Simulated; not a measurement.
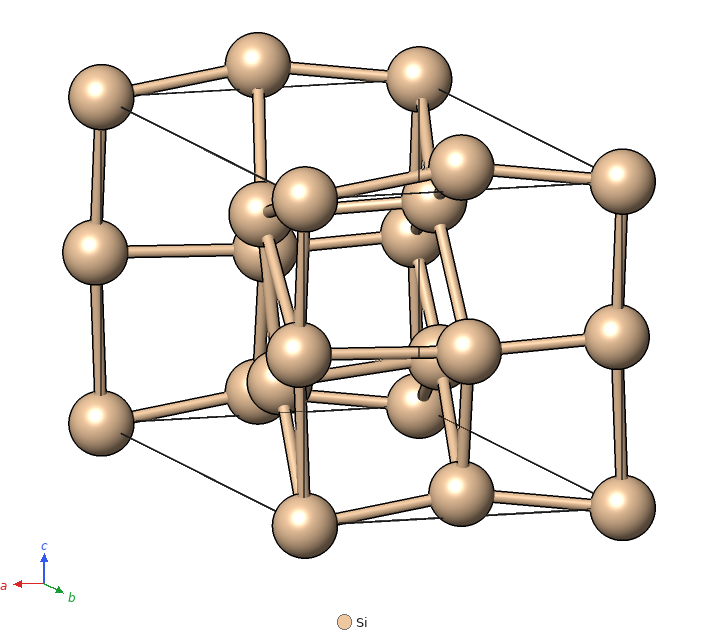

This ball-and-stick model is shown from a general direction. The unit cell is drawn as a box. Some neighbours outside the box are added.

Si, a = 4.91 Å, b = 5.22 Å, c = 5.38 Å, α = 90.00°, β = 90.00°, γ = 118.07°.

Theory: DFT r2SCAN, scalar-relativistic, plane waves, PAW. Numerical settings: a cutoff energy of 500 eV, k-points about 0.19 Å⁻¹ apart, Gaussian smearing of 0.15 eV, no spin polarisation.

> Is the electronic structure metallic or gapped?

A metal: bands cross the Fermi level.

> What is the computed pressure?

The computed pressure is 3.5 GPa (compressed: it would expand). The stress isn't hydrostatic: its largest component is 4.6 GPa.

The starting point was a structure listed in the Materials Project. The cell was then strained or its atoms displaced on purpose. The program was used for an electronic-structure calculation on it.

At this level of theory the run's own cell isn't at rest (forces up to 2.6 eV/Å), so its distances can differ from those at equilibrium, the more so the softer the solid.

The r2SCAN single point behind this (8 atoms in its input) needed 25 s (wall time) on 2 threads of Intel Xeon 6975P-C (Granite Rapids), with a peak memory of 1 GiB. The command was `dft run input.yaml --threads 2 --pin off --max-ram 5120MiB --backend cpu --events-out ev --progress --plain --runs-dir out`. The host was shared, and the program was a development build.
